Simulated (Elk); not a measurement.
## RbCl (Fm-3m): refractive index against wavelength

The refractive index of RbCl (Fm-3m) below the direct gap (4.60 eV on the mesh) is read from one computed spectrum, n = √(Re ε).

Cell: a, b, c = 4.630, 4.630, 4.630 Å (primitive vectors), 2 atoms.

Method: Elk 11.2.3 (patched build), LDA, independent particles, k-mesh 8×8×8, Lorentzian half width 0.15 eV.

Launch of the response step: `OMP_NUM_THREADS=4 elk`. The run took 10 s, its band step included, on 4 threads of Intel(R) Xeon(R) Platinum 8488C (Sapphire Rapids), on a shared host.

```tsv
wavelength (nm)	photon energy E (eV)	n
1064	1.165	1.6280
850	1.459	1.6330
700	1.771	1.6398
633	1.959	1.6446
532	2.331	1.6562
450	2.755	1.6731
405	3.061	?
```

In the single-oscillator model n² − 1 = E₀E_d/(E₀² − E²), so 1/(n² − 1) = E₀/E_d − E²/(E₀E_d) is linear in E².

Working, on the rows shown:

| x = E² (eV²) | y = 1/(n² − 1) |
| --- | --- |
| 1.35784 | 0.60592 |
| 2.12762 | 0.599992 |
| 3.13716 | 0.592086 |
| 3.83641 | 0.58661 |
| 5.43137 | 0.573724 |
| 7.59115 | 0.555783 |

Means: x̄ = 3.9136, ȳ = 0.58569. Σ(x − x̄)(y − ȳ) = -0.2104, Σ(x − x̄)² = 26.16. Slope = -0.2104 / 26.16 = -0.008044; intercept = ȳ − slope · x̄ = 0.61717. Turned back into n, the line misses the rows shown by at most 0.00031.

Q: What does the fit predict for the withheld row, and how well does it do?

A: At x = 9.3718 the line gives y = 0.54178, that is 1.6869. The run gave 1.6884, so the extrapolation is off by 0.0015, 2 % of the range in the table.

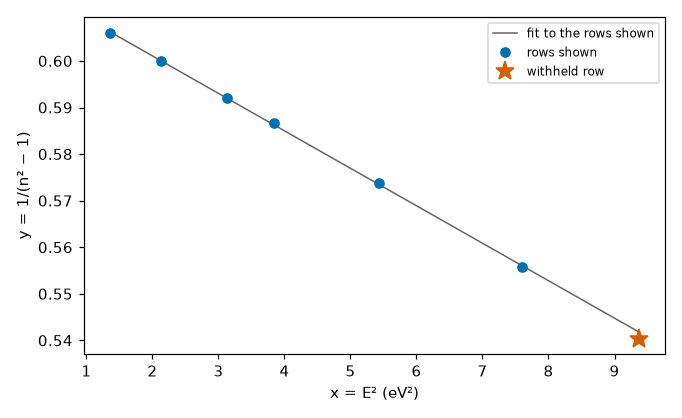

Refitted with all rows, the slope is -0.008175 and the intercept 0.61757. These give E₀ = √(intercept/−slope) = 8.69 eV and E_d = E₀/intercept = 14.1 eV; E₀ is 1.9 times the direct gap. The electronic limit at long wavelengths, without lattice vibrations, is n = √(1 + 1/intercept) = 1.618. The cell comes from an older database entry, whose edges can be off by a per cent or so. Excitons are left out and so are local fields; LDA gaps are as a rule too small. The values come from a sum over the points of one k-mesh and carry its error, which grows as the direct gap shrinks. Spin-orbit coupling is left out.

[Logs are printed without paths, hosts, clocks, repeated set-up lines and the standing remarks that a program may print on its own settings, such as how far it seeks lower states.]
